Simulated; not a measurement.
**Single-point calculation of NiSi**

System: NiSi (Pnma, 8 atoms in the cell).
Method: DFT, PBEsol, plane waves, PAW, Ueff = 2 eV on Ni d, no spin polarisation.

The structure derives from an entry of the Crystallography Open Database. Figures and captions count atoms from 1; the log counts them from 0 in places.

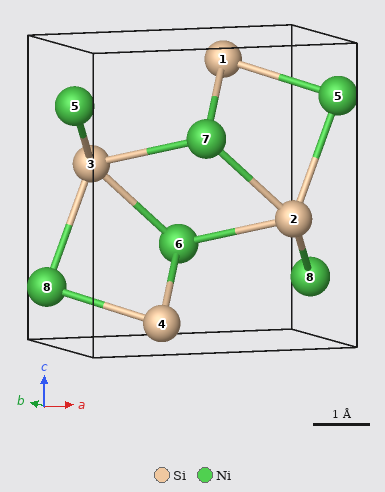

*The structure (ball-and-stick view of the cell of the calculation, set on other vectors, seen slightly off an axis; atoms are numbered from 1 in the order of the input). An atom can appear more than once, as a periodic image.*

Near neighbours in the periodic cell (some may lie outside the picture): Si has 6 Ni at 2.26 to 2.38 Å; Ni has 6 Si at 2.26 to 2.38 Å.

## The input
```yaml
crystal:
  lattice:
    - [3.3577714925, 0.0, 0.0]
    - [0.0, 7.5128492122, 0.0]
    - [0.0, 3.4455631979, 3.7435399031]
  atoms:
    - { symbol: Si, position: [0.25, 0.9134445153, 0.4079831497] }
    - { symbol: Si, position: [0.75, 0.4134445153, 0.7651278196] }
    - { symbol: Si, position: [0.25, 0.5865554847, 0.2348721804] }
    - { symbol: Si, position: [0.75, 0.0865554847, 0.5920168503] }
    - { symbol: Ni, position: [0.75, 0.8126136333, 0.196687094] }
    - { symbol: Ni, position: [0.25, 0.3126136333, 0.1780856394] }
    - { symbol: Ni, position: [0.75, 0.6873863667, 0.8219143606] }
    - { symbol: Ni, position: [0.25, 0.1873863667, 0.803312906] }
basis:
  ecutwfc: "600 eV"
kpoints:
  mp_grid: { grid: [10, 5, 9] }
hamiltonian:
  xc: pbesol
  hubbard: { sites: [{ species: Ni, l: d, u_eff: 2.0 }], double_counting: fll }
scf:
  occupations: { method: gaussian, width: 0.1 }
output:
  forces: true
  eigenvalues: true
  stress: true
```

Launched with:
```bash
dft run input.yaml --threads 4 --pin off --max-ram 10240MiB --backend cpu --events-out ev --progress --plain --runs-dir out
```

## What the program printed
```
Warning: crystal.symmetry: narrowed to the stabiliser of the k-point mesh — unitary ops 8 → 4; excluded 4 operations that carry a point of the 10×5×9 mesh (shift [0, 0, 0]) off the mesh (the run samples exactly the mesh kpoints.mp_grid names, as under crystal.symmetry.detect: false, and its converged state has the mesh's symmetry, not the crystal's; ε∞, the Born charges and the force constants of a linear response (`dielectric:` by the response, `phonons.method: dfpt`) are averaged over those of the crystal's operations that the state keeps within a tolerance, where `mesh_tensors`, `unaveraged_element` or `gamma_mean_max_change_ev_ang2` stands beside them; a row that `dielectric.field_direction` solves alone is averaged likewise, with nothing beside; a Γ-centred mesh of equal divisions is mapped onto itself by every operation and keeps the whole group, as does a half-shifted one under kpoints.further_shifts: images)
Si: projections on atomic orbitals take those of the free atom [Ne] 3s2 3p2, of charge +0.00 (hamiltonian.pseudopotentials.projection_atoms); the dataset's partial waves leave at most 6.1e-8 of an orbital's norm unspanned inside its sphere
Ni: projections on atomic orbitals take those of the free atom [Ne] 3s2 3p6 3d8 4s2, of charge +0.00 (hamiltonian.pseudopotentials.projection_atoms); the dataset's partial waves leave at most 1.6e-6 of an orbital's norm unspanned inside its sphere
Engine: dft, x86_64-unknown-linux-gnu
Pseudopotentials: kind: paw
Pseudopotential: Si, paw, valence charge 4, recommended cutoff 420 eV (normal), Si.paw
Pseudopotential: Ni, paw, valence charge 18, recommended cutoff 420 eV (normal), Ni.paw
Functional definition: PBEsol
  exchange = pbesol_x
  correlation = pbesol_c
Crystal: 8 atoms, lattice volume = 94.436 Å³
Basis set: ecut = 600 eV, 3147 PW (Γ), exchange–correlation on 54×128×90 points (8 copies of the dense FFT grid, shifted against one another)
Bands: 53, of which v1, the nominal top of the filled ones, is band 44 counted from 1 (43 counted from 0)
Symmetry: 4 space group operations
k-points: 138 of 450
Non-local potential: Si, projectors of the file, l = 0: 2, l = 1: 2, l = 2: 2
Non-local potential: Ni, projectors of the file, l = 0: 3, l = 1: 2, l = 2: 3, l = 3: 1
PAW form: soft (Blöchl's): semilocal exchange-correlation on the pseudo side does not see the compensation charge
PAW frozen core: Si, regenerated for the run's functional, and the local potential with it (the file was generated under x = pbe(κ = 0.804, μ = 0.2195149727645171), c = pbe(β = 0.06672455060314922))
PAW frozen core: Ni, regenerated for the run's functional, and the local potential with it (the file was generated under x = pbe(κ = 0.804, μ = 0.2195149727645171), c = pbe(β = 0.06672455060314922))
PAW one-centre angular grid: Si, 110 points (default); XC on 64 Gauss nodes
PAW one-centre angular grid: Ni, 590 points (default); XC on 64 Gauss nodes
Initial density: superposition of atomic densities (chi_scale 0.1, normalization cell, long waves of neutral atoms under a Hubbard term (reshape's long-wave potential 0.00 eV rms, cloud 2.35 Å wide))
Initial wavefunctions: pseudopotential atomic-orbital guess
Functional: x = pbesol(κ = 0.804, μ = 0.12345679012345678), c = pbesol(β = 0.046)
SCF iter   1: F=—  HF=-25708.458157 eV  |F-HF|=—  |Δ(HF+E_count)|=         —  Δρ=1.10e-1  dr2=1.17e1  ethr=3.10e-3  ⟨swp⟩=7.1  Hψ=31069  notcnv=0  defer=13
preconditioner: auto → Kerker (q_TF=auto, 2.696 Å⁻¹)  [metal: Δε(μ)=0.025 eV  Ē_g=7.903 eV  σ=0.100 eV  W_gap=0.14  n_scr=34 (ndim 8)  ℏωp=28.6 eV  f_vac=0.000  D(μ)=1.98/eV (n_scr^D=10)]
SCF iter   2: F=—  HF=-25708.072785 eV  |F-HF|=—  |Δ(HF+E_count)|=   3.85e-1  Δρ=9.76e-2  dr2=4.19e0  ethr=3.10e-3  ⟨swp⟩=3.1  Hψ=15611  notcnv=0  defer=391
SCF iter   3: F=—  HF=-25707.223069 eV  |F-HF|=—  |Δ(HF+E_count)|=   8.50e-1  Δρ=4.27e-2  dr2=2.26e0  ethr=3.10e-3  ⟨swp⟩=3.0  Hψ=14726  notcnv=0  defer=401
SCF iter   4: F=—  HF=-25706.813793 eV  |F-HF|=—  |Δ(HF+E_count)|=   4.09e-1  Δρ=1.16e-2  dr2=1.77e-1  ethr=2.57e-3  ⟨swp⟩=2.3  Hψ=9619  notcnv=0  defer=403
SCF iter   5: F=—  HF=-25706.770655 eV  |F-HF|=—  |Δ(HF+E_count)|=   4.31e-2  Δρ=4.16e-3  dr2=1.60e-2  ethr=2.02e-4  ⟨swp⟩=2.0  Hψ=11624  notcnv=0  defer=401
SCF iter   6: F=—  HF=-25706.764118 eV  |F-HF|=—  |Δ(HF+E_count)|=   6.54e-3  Δρ=3.65e-3  dr2=9.73e-3  ethr=1.82e-5  ⟨swp⟩=2.0  Hψ=13729  notcnv=0  defer=401
SCF iter   7: F=—  HF=-25706.763207 eV  |F-HF|=—  |Δ(HF+E_count)|=   9.11e-4  Δρ=1.31e-3  dr2=1.11e-3  ethr=1.11e-5  ⟨swp⟩=2.3  Hψ=9476  notcnv=0  defer=401
SCF iter   8: F=—  HF=-25706.763296 eV  |F-HF|=—  |Δ(HF+E_count)|=   8.97e-5  Δρ=2.19e-4  dr2=4.93e-5  ethr=1.26e-6  ⟨swp⟩=2.2  Hψ=10271  notcnv=0  defer=401
SCF iter   9: F=—  HF=-25706.763300 eV  |F-HF|=—  |Δ(HF+E_count)|=   3.91e-6  Δρ=1.03e-4  dr2=7.62e-6  ethr=5.60e-8  ⟨swp⟩=2.0  Hψ=10106  notcnv=0  defer=401
SCF iter  10: F=—  HF=-25706.763300 eV  |F-HF|=—  |Δ(HF+E_count)|=   6.03e-7  Δρ=3.63e-5  dr2=9.79e-7  ethr=8.66e-9  ⟨swp⟩=2.0  Hψ=11416  notcnv=0  defer=401
SCF iter  11: F=—  HF=-25706.763300 eV  |F-HF|=—  |Δ(HF+E_count)|=   6.74e-8  Δρ=1.34e-5  dr2=1.28e-7  ethr=1.11e-9  ⟨swp⟩=1.2  Hψ=6999  notcnv=0  defer=401
SCF iter  12: F=-25706.763300 eV  HF=-25706.763300 eV  |F-HF|=4.92e-9  |Δ(HF+E_count)|=   1.18e-8  Δρ=2.92e-6  dr2=6.25e-9  ethr=1.14e-10  ⟨swp⟩=11.7  Hψ=33153  notcnv=0
SCF 1 converged in 12 iterations: F = -25706.763300 eV  dr2 = 6.25e-9
  greatest PAW one-centre occupation: 1.001 electrons in one spin orbital (limit 2), on the Ni atom at site 6 (counted from 0), in its partial waves of l = 1
```

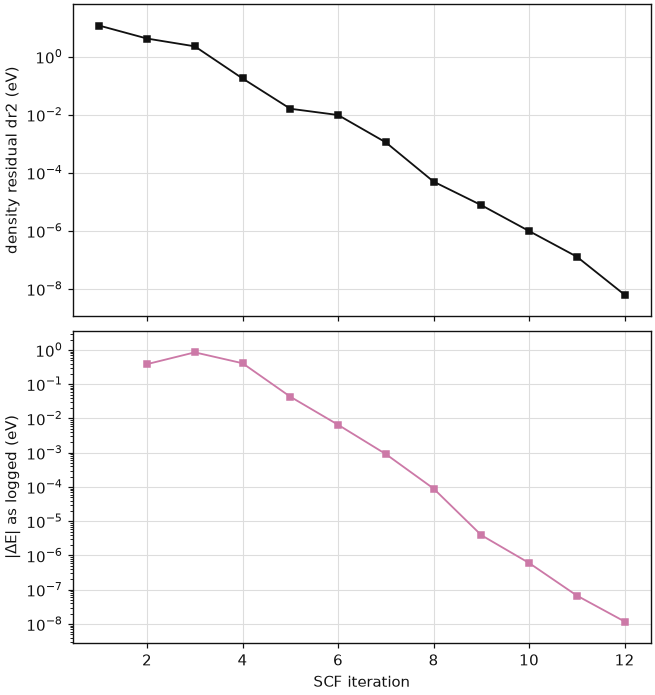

*Convergence of the self-consistent field: density residual dr2 and size of the energy change against the SCF iteration.*

The residual falls at every step.

```
SCF converged after 12 iterations
Free energy (F): -25706.763300 eV
Harris-Foulkes:  -25706.763300 eV  (|F-HF|=4.92e-9)
Internal energy: -25706.750893 eV  (E = F + TS)
E sigma→0 (E₀):  -25706.757096 eV
Entropy (-TS):   -0.012407 eV (-1.551 meV/atom)
Fermi energy:    14.951724 eV
--- Per-component energies (eV) ---
  E_band       = -1274.370746
  E_kinetic    = 1320.114806
  E_local      = -17755.227486  (includes V_loc(G=0)·N_el)
  E_nonlocal   = 2651.951577
  E_hartree    = 7647.666471
  E_xc         = -567.831807
  E_vxc        = -639.488149  (∫ρ·V_xc dr)
  E_hubbard    = 3.744317  (on-site DFT+U / exact-exchange correction)
  E_vhub       = -28.245971  (the Hubbard potential's part of the band-sum identity)
  E_paw        = -8382.972168  (= ΣΔE_a)
  E_vpaw       = -2118.808174  (= ΣTr[D̂ρ^β])
  E_aug_tail   = 0.000478  (compensation charges beyond the density's cutoff)
  E_ewald      = -10625.112478
  E_core_change = 0.915398  (= ΣΔE_core)
  E_smearing   = -0.012407  (= −TS)
  E_closure    = -0.000000  (closes the sum)
  Σ components = -25706.763300   (vs F -25706.763300, Δ=0.00e0)
--- Forces (eV/Å), atoms counted from 1 ---
  atom   1  Si     0.00000000    -0.01880260    -0.01901421
  atom   2  Si     0.00000000     0.01809638     0.01690949
  atom   3  Si     0.00000000    -0.01809638    -0.01690949
  atom   4  Si     0.00000000     0.01880260     0.01901421
  atom   5  Ni     0.00000000     0.01913303    -0.00203657
  atom   6  Ni     0.00000000     0.00650249    -0.01203758
  atom   7  Ni     0.00000000    -0.00650249     0.01203758
  atom   8  Ni     0.00000000    -0.01913303     0.00203657
  max |Σ_I F_I| component: 4.34e-19 eV/Å
--- Stress (GPa, compression-positive) ---
       -0.896659       0.000000      -0.000000
        0.000000      -0.332603       0.591230
       -0.000000       0.591230      -0.382387
  P = ⅓ Tr σ = -0.5372 GPa (-5.372 kbar)
--- Band table (eV; the first three rows and the last of 138) ---
  k-point 0: bands = ["-88.1260", "-88.1217", "-88.1206", "-88.1161", "-48.7463", "-48.7401", "-48.7196", "-48.7092", "-48.6867", "-48.6862", "-48.6841", "-48.6780", "-48.6649", "-48.6588", "-48.6331", "-48.6287", "1.8139", "5.2671", "6.4302", "7.1700", "8.3337", "8.6796", "10.1710", "10.5681", "10.6063", "10.6151", "10.7753", "10.9466", "11.0097", "11.2667", "11.4841", "11.5388", "11.7581", "11.9783", "12.2556", "12.2614", "12.4397", "12.4492", "12.5595", "12.6827", "13.0065", "13.6723", "13.7097", "13.8910", "15.6140", "16.3584", "18.3508", "18.8776", "19.0611", "19.6002", "19.9785", "21.2005", "21.2932"]
  k-point 1: bands = ["-88.1258", "-88.1221", "-88.1203", "-88.1164", "-48.7462", "-48.7403", "-48.7190", "-48.7096", "-48.6857", "-48.6839", "-48.6838", "-48.6784", "-48.6645", "-48.6591", "-48.6347", "-48.6305", "1.9402", "4.9101", "6.4028", "7.1208", "8.4661", "9.0118", "9.9286", "10.5440", "10.5590", "10.7119", "10.7455", "10.9500", "11.0784", "11.2462", "11.4806", "11.5421", "11.8458", "11.9675", "12.1528", "12.2193", "12.3543", "12.4732", "12.5032", "12.6823", "13.0704", "13.5606", "13.8818", "14.0748", "15.8866", "16.8602", "18.0448", "18.9824", "19.0846", "19.4368", "19.5942", "20.6993", "21.3939"]
  k-point 2: bands = ["-88.1252", "-88.1226", "-88.1197", "-88.1170", "-48.7460", "-48.7407", "-48.7178", "-48.7107", "-48.6830", "-48.6814", "-48.6794", "-48.6787", "-48.6636", "-48.6599", "-48.6391", "-48.6357", "2.3126", "4.3828", "5.8304", "7.1304", "8.5786", "9.6209", "9.7221", "10.5567", "10.5975", "10.7020", "10.9201", "10.9394", "11.1841", "11.2511", "11.4839", "11.6423", "11.7873", "11.9285", "12.0356", "12.1470", "12.1893", "12.4261", "12.6338", "12.7424", "13.0984", "13.4593", "14.2059", "14.8521", "15.9276", "17.6722", "18.1203", "18.6185", "18.8872", "19.0680", "19.2565", "20.3147", "20.8871"]
  k-point 137: bands = ["-88.1236", "-88.1236", "-88.1185", "-88.1185", "-48.7351", "-48.7351", "-48.7285", "-48.7285", "-48.6874", "-48.6874", "-48.6723", "-48.6723", "-48.6681", "-48.6681", "-48.6324", "-48.6324", "5.7652", "5.7652", "5.9814", "5.9814", "8.4149", "8.4149", "9.9942", "9.9942", "10.7444", "10.7444", "11.1089", "11.1089", "11.2013", "11.2013", "11.5594", "11.5594", "11.9226", "11.9226", "11.9734", "11.9734", "12.3401", "12.3401", "12.5905", "12.5905", "12.6376", "12.6376", "12.9569", "12.9569", "15.4344", "15.4344", "16.5244", "16.5244", "17.5759", "17.5759", "19.4172", "19.4172", "20.4556"]
Occupation matrices written to [file]
```

## Key numbers

```csv
quantity,value
outcome,converged
space group (tolerance 0.01 Å),Pnma (62)
electrons treated,88
free energy,−25706.7633 eV
Fermi energy,14.952 eV
gap on the k-point mesh,none (metallic)
pressure,−0.54 GPa
largest force (length of the vector),0.027 eV/Å
hardware,"4 threads of Intel Xeon (Granite Rapids), 32 GiB of memory available, shared host"
wall time,14 s (CPU time 53 s)
peak memory,1.8 GiB
```

## Notes

Settings chosen away from the usual ones: basis.ecutwfc set to 600 eV (from 420); hamiltonian.hubbard set to {"sites": [{"species": "Ni", "l": "d", "u_eff": 2.0}], "double_counting": "fll"}. Warnings of the run: the k-point mesh lowers the symmetry that the run can use. The run has no spin polarisation, so a magnetic state may lie lower.
